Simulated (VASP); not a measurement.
# A vacancy on the Pt site in a supercell of InPt3 (Yixunite)

Aim: the formation energy and local structure of a vacancy on the Pt site in InPt3 (Yixunite). The start is a cell from a database of measured crystal structures.

Calculated with VASP 6.6.1; PBEsol; plane waves and PAW (Pt, In), in the first sound run; inputs show where later runs differ.

## Step 1: The host crystal

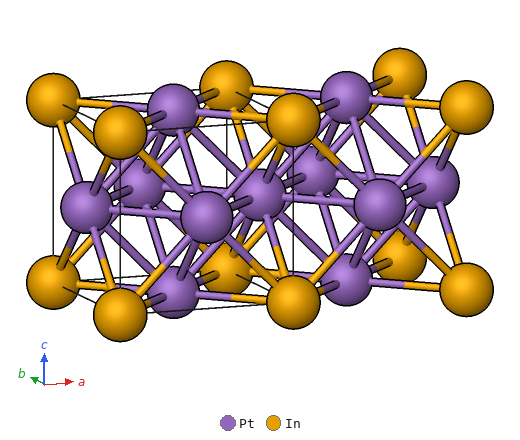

Start, viewed slightly off an axis; platinum purple, indium orange. 2×1×1 cells are drawn. Some periodic images of atoms are drawn too.

Coordinates:

```xyz
4
Lattice="3.9880 0.0000 0.0000 0.0000 3.9880 0.0000 0.0000 0.0000 3.9880" Properties=species:S:1:pos:R:3 pbc="T T T"
Pt    1.9940    0.0000    1.9940
Pt    0.0000    1.9940    1.9940
Pt    1.9940    1.9940    0.0000
In    0.0000    0.0000    0.0000
```

## Step 2: Relaxing the host crystal

The later steps need the crystal at this functional's own lattice; a raised cutoff keeps the stress reliable while the cell changes.

INCAR reads:

```
SYSTEM = InPt3
PREC = Accurate
ENCUT = 350
EDIFF = 1E-06
NELM = 120
ISMEAR = 1
SIGMA = 0.15
LREAL = .FALSE.
ALGO = Normal
GGA = PS
NBANDS = 22
LASPH = .TRUE.
LORBIT = 11
LWAVE = .FALSE.
LCHARG = .FALSE.
IBRION = 2
NSW = 40
ISIF = 3
EDIFFG = -0.02
POTIM = 0.4
```

POSCAR reads:

```
InPt3
1.0
    3.9880000000      0.0000000000      0.0000000000
    0.0000000000      3.9880000000      0.0000000000
    0.0000000000      0.0000000000      3.9880000000
Pt In
3 1
Direct
    0.5000000000      0.0000000000      0.5000000000
    0.0000000000      0.5000000000      0.5000000000
    0.5000000000      0.5000000000      0.0000000000
    0.0000000000      0.0000000000      0.0000000000
```

KPOINTS reads:

```
Automatic mesh
0
Gamma
4 4 4
0 0 0
```

The projector-augmented-wave data sets are Pt and In (PBE family, release 64).

Run with:

```
export OMP_NUM_THREADS=5
mpirun -np 1 vasp_std
```

Output:

```text
[banner, memory and clock lines left out]
running    1 mpi-ranks, on    1 nodes
 distrk:  each k-point on    1 cores,    1 groups
 distr:  one band on    1 cores,    1 groups
 Offloading initialized ...    1 GPUs detected
 POSCAR found type information on POSCAR PtIn
 POSCAR found :  2 types and       4 ions
|                                                                             |
|               ----> ADVICE to this user running VASP <----                  |
|                                                                             |
|     You enforced a specific xc type in the INCAR file but a different       |
|     [... a line on the potential file left out ...]
|     I HOPE YOU KNOW WHAT YOU ARE DOING!                                     |
|                                                                             |

 LDA part: xc-table for (Slater+PW92), standard interpolation
 POSCAR, INCAR and KPOINTS ok, starting setup
 FFT: planning ... GRIDC
 FFT: planning ... GRID_SOFT
 FFT: planning ... GRID
 WAVECAR not read
 entering main loop
       N       E                     dE             d eps       ncg     rms          rms(c)
DAV:   1     0.139747043395E+03    0.13975E+03   -0.12360E+04   440   0.991E+02
DAV:   2    -0.227260878000E+02   -0.16247E+03   -0.15176E+03   512   0.239E+02
DAV:   3    -0.268617814026E+02   -0.41357E+01   -0.40681E+01   494   0.376E+01
DAV:   4    -0.269057710512E+02   -0.43990E-01   -0.43936E-01   518   0.396E+00
DAV:   5    -0.269063684453E+02   -0.59739E-03   -0.59737E-03   490   0.482E-01    0.182E+01
DAV:   6    -0.256907244618E+02    0.12156E+01   -0.33639E+00   464   0.135E+01    0.872E+00
DAV:   7    -0.255546102335E+02    0.13611E+00   -0.85698E-02   458   0.172E+00    0.416E+00
DAV:   8    -0.255141804262E+02    0.40430E-01   -0.47005E-02   446   0.103E+00    0.593E-01
DAV:   9    -0.255139915681E+02    0.18886E-03   -0.19026E-03   476   0.233E-01    0.403E-01
DAV:  10    -0.255138989236E+02    0.92644E-04   -0.35810E-04   504   0.114E-01    0.817E-02
DAV:  11    -0.255138857943E+02    0.13129E-04   -0.14945E-05   488   0.222E-02    0.183E-02
DAV:  12    -0.255138854365E+02    0.35780E-06   -0.52943E-07   310   0.529E-03
   1 F= -.25513885E+02 E0= -.25515384E+02  d E =-.255139E+02
 curvature:   0.00 expect dE= 0.000E+00 dE for cont linesearch  0.000E+00
 trial: gam= 0.00000 g(F)=  0.000E+00 g(S)=  0.150E-02 ort = 0.000E+00 (trialstep = 0.100E+01)
 search vector abs. value=  0.150E-02
 bond charge predicted
       N       E                     dE             d eps       ncg     rms          rms(c)
DAV:   1    -0.255273387734E+02   -0.13453E-01   -0.25594E-01   446   0.412E+00    0.764E-01
DAV:   2    -0.255135293592E+02    0.13809E-01   -0.42459E-02   446   0.160E+00    0.244E-01
DAV:   3    -0.255133443615E+02    0.18500E-03   -0.90714E-04   474   0.175E-01    0.149E-01
DAV:   4    -0.255132910564E+02    0.53305E-04   -0.31239E-04   458   0.799E-02    0.220E-02
DAV:   5    -0.255132922886E+02   -0.12323E-05   -0.24482E-05   458   0.259E-02    0.201E-02
DAV:   6    -0.255132926214E+02   -0.33276E-06   -0.10660E-06   250   0.714E-03
   2 F= -.25513293E+02 E0= -.25514784E+02  d E =0.592815E-03
 trial-energy change:    0.000593  1 .order    0.000534   -0.001501    0.002568
 step:   0.3491(harm=  0.3688)  dis= 0.00000  next Energy=   -25.514145 (dE=-0.259E-03)
 bond charge predicted
       N       E                     dE             d eps       ncg     rms          rms(c)
DAV:   1    -0.255199321403E+02   -0.66399E-02   -0.10830E-01   446   0.268E+00    0.494E-01
DAV:   2    -0.255142403178E+02    0.56918E-02   -0.16813E-02   446   0.101E+00    0.145E-01
DAV:   3    -0.255141543972E+02    0.85921E-04   -0.46165E-04   462   0.131E-01    0.884E-02
DAV:   4    -0.255141440091E+02    0.10388E-04   -0.12592E-04   458   0.512E-02    0.125E-02
DAV:   5    -0.255141446901E+02   -0.68094E-06   -0.12971E-05   466   0.215E-02    0.121E-02
DAV:   6    -0.255141451250E+02   -0.43494E-06   -0.50450E-07   232   0.508E-03
   3 F= -.25514145E+02 E0= -.25515643E+02  d E =-.259689E-03
 curvature:  -0.18 expect dE=-0.125E-07 dE for cont linesearch -0.125E-07
 trial: gam=-0.00669 g(F)=  0.113E-66 g(S)=  0.681E-07 ort = 0.101E-04 (trialstep = 0.870E+00)
 search vector abs. value=  0.103E-09
 reached required accuracy - stopping structural energy minimisation
```

It took 33 s on 1 × NVIDIA H100 80GB HBM3, 81559 MiB with 1 MPI rank of AMD EPYC 7R13 (Zen 3), card shared with another run, shared host; peak memory 1.6 GiB.

The logs omit lines about the potential files and the build; timing stands in the text.

OUTCAR, selected parts (step 2):

```text
ion  position               nearest neighbor table
   1  0.500  0.000  0.500-   2 2.82   3 2.82   4 2.82   3 2.82   4 2.82   2 2.82   3 2.82   3 2.82
                             2 2.82   4 2.82   4 2.82   2 2.82
   2  0.000  0.500  0.500-   1 2.82   3 2.82   4 2.82   3 2.82   4 2.82   1 2.82   4 2.82   4 2.82
                             1 2.82   3 2.82   3 2.82   1 2.82
   3  0.500  0.500  0.000-   1 2.82   2 2.82   4 2.82   1 2.82   2 2.82   1 2.82   4 2.82   1 2.82
                             2 2.82   4 2.82   2 2.82   4 2.82
   4  0.000  0.000  0.000-   1 2.82   2 2.82   3 2.82   1 2.82   2 2.82   2 2.82   3 2.82   2 2.82
                             1 2.82   3 2.82   1 2.82   3 2.82

  LATTYP: Found a simple cubic cell.
 ALAT       =     3.9880000000

 Subroutine GETGRP returns: Found 48 space group operations
 (whereof 48 operations were pure point group operations)

The static configuration has the point symmetry O_h .

 Found     10 irreducible k-points:

   k-points           NKPTS =     10   k-points in BZ     NKDIM =     10   number of bands    NBANDS=     22

   dimension x,y,z NGX =    24 NGY =   24 NGZ =   24
   dimension x,y,z NGXF=    48 NGYF=   48 NGZF=   48

   ENCUT  =  350.0 eV  25.72 Ry    5.07 a.u.   6.08  6.08  6.08*2*pi/ulx,y,z

   NELECT =      33.0000    total number of electrons

 k-points in reciprocal lattice and weights: Automatic mesh
   0.00000000  0.00000000  0.00000000       0.016
   0.25000000  0.00000000  0.00000000       0.094
   0.50000000  0.00000000  0.00000000       0.047
   0.25000000  0.25000000  0.00000000       0.188
   0.50000000  0.25000000  0.00000000       0.188
   0.50000000  0.50000000  0.00000000       0.047
   0.25000000  0.25000000  0.25000000       0.125
   0.50000000  0.25000000  0.25000000       0.188
   0.50000000  0.50000000  0.25000000       0.094
   0.50000000  0.50000000  0.50000000       0.016

 average (electrostatic) potential at core
       1 -63.5917       2 -63.5917       3 -63.5917       4 -31.7787

 E-fermi :   9.8939

 k-point     1 :       0.0000    0.0000    0.0000
  band No.  band energies     occupation
    ...
      8       7.9138      2.00000
      9       7.9138      2.00000
     10       7.9138      2.00000
     11       9.1627      2.00000
     12       9.1627      2.00000
     13       9.9841      0.15896
     14      10.2534     -0.00363
     15      10.2534     -0.00363
     16      10.2534     -0.00363
     17      10.4945     -0.00000
    ...

 k-point     2 :       0.2500    0.0000    0.0000
  band No.  band energies     occupation
    ...
     12       8.7571      2.00000
     13       8.8464      2.00000
     14       8.8464      2.00000
     15       9.0319      2.00000
     16       9.4183      2.00007
     17      10.4961     -0.00000
     18      12.8555     -0.00000
     19      12.8555     -0.00000
     20      14.9096      0.00000
     21      16.7631      0.00000
    ...

 k-point     3 :       0.5000    0.0000    0.0000
  band No.  band energies     occupation
    ...
     12       7.7511      2.00000
     13       7.9370      2.00000
     14       7.9370      2.00000
     15       8.0517      2.00000
     16       9.2477      2.00000
     17      10.4981     -0.00000
     18      14.0781      0.00000
     19      15.7903      0.00000
     20      15.7903      0.00000
     21      16.2596      0.00000
    ...

  Total        0.0015338      0.0015338      0.0015338     -0.0000000      0.0000000     -0.0000000
  in kB        0.0386549      0.0386549      0.0386549     -0.0000000      0.0000000     -0.0000000
  external PRESSURE =       0.0386549 kB  Pullay stress =       0.0000000 kB

  energy-cutoff  :      350.00
  volume of cell :       63.57
      direct lattice vectors                 reciprocal lattice vectors
     3.991058329  0.000000000  0.000000000     0.250560106 -0.000000000  0.000000000
     0.000000000  3.991058329  0.000000000    -0.000000000  0.250560106  0.000000000
    -0.000000000 -0.000000000  3.991058329    -0.000000000 -0.000000000  0.250560106

 POSITION                                       TOTAL-FORCE (eV/Angst)
 -----------------------------------------------------------------------------------
      1.99553      0.00000      1.99553        -0.000000      0.000000      0.000000
     -0.00000      1.99553      1.99553        -0.000000      0.000000      0.000000
      1.99553      1.99553      0.00000         0.000000      0.000000      0.000000
      0.00000      0.00000      0.00000         0.000000      0.000000      0.000000
 -----------------------------------------------------------------------------------
    total drift:                                0.000000     -0.000000     -0.000000

  FREE ENERGIE OF THE ION-ELECTRON SYSTEM (eV)
  ---------------------------------------------------
  free  energy   TOTEN  =       -25.5141451250 eV

  energy  without entropy=      -25.5186379105  energy(sigma->0) =      -25.51564272

 reached required accuracy - stopping structural energy minimisation

 total charge
# of ion       s       p       d       tot
------------------------------------------
    1        0.623   0.560   8.118   9.302
    2        0.623   0.560   8.118   9.302
    3        0.623   0.560   8.118   9.302
    4        1.175   1.567   0.430   3.173
--------------------------------------------------
tot          3.045   3.248  24.785  31.078

[... 3 further parts left out ...]
```

This run has no spin polarisation. Its electron count is odd, so without a moment it is a metal by construction. The k-mesh is coarse for a metal. The PAW data sets were made with PBE, which is usual practice but a small mismatch for other functionals. The data set In keeps the semicore shell frozen, which is cheaper and a little less accurate. The run keeps the 48 symmetry operations of its start, so it cannot find a distortion of lower symmetry.

Little changed from the start: no atom moved by 0.005 Å and no cell edge by 0.1 %.

Numbers from this step:

* electronic steps: 24
* electrons: 33
* free energy (TOTEN): -25.51 eV
* energy at zero smearing: -25.52 eV
* Fermi energy: 9.894 eV
* metallic: yes

The run ended after 3 ionic steps, 0.000 eV below its first step, once forces and stress met EDIFFG = -0.02.

(Continued in part 2 of 4.)

[Lines on the potential files, build, host, timing and source positions are cut from VASP's logs without a mark.]

[Logs are printed without paths, hosts, clocks, repeated set-up lines and the standing remarks that a program may print on its own settings, such as how far it seeks lower states.]

[Hosts, paths, dates, database ids (printed as entryN), source tags and the programs' standing remarks are cut or masked in the printed files.]

[Runs that stopped without an error message from VASP are left out.]

[In band tables of VASP the shares of atoms and orbitals are scaled to a sum of 1 inside the atoms' spheres.]
